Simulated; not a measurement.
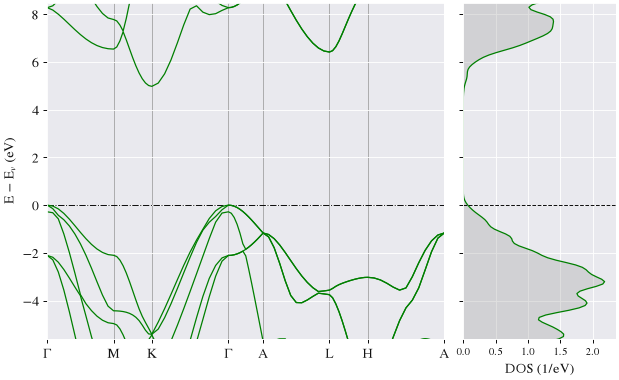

Band structure and density of states. Energies are counted from the top of the valence band. The path runs straight from each named point to the next. The DOS curve is built from the levels of the k mesh with Gaussians 0.55 eV wide, which also blur the band edges; ripples of that width can come from the mesh.

Structure: wurtzite BN, space group P6_3mc, 4 atoms in the cell; a = 2.554 Å, c = 4.227 Å (hexagonal axes).

Computed with an electronic-structure code: PBEsol, all-electron LAPW, non-relativistic, no spin polarisation, no spin-orbit coupling, 12×12×6 k mesh.

Q: Is there a gap? Give its size, its kind and where the band edges lie.

A: The material is gapped. The gap along this path is 4.98 eV and indirect, from the valence-band top at Γ to the conduction-band bottom at K; the smallest direct gap is 8.14 eV, between Γ and M.

Q: What are the direct gaps at Γ, L and M?

A: The direct gaps are 8.28 eV at Γ, 9.98 eV at L and 8.64 eV at M.

LDA, GGA and most meta-GGA functionals understate gaps. The cell is at −6 GPa in this functional. The usual form of BN is layered hexagonal.

Cost: the PBEsol band structure behind this (4 atoms in its input) took 27 s on 2 threads of Intel Xeon at 2.5 GHz (Skylake/Cascade Lake), with a peak memory of 0.35 GiB. The host was shared, so the time is rough. The program was a development build.
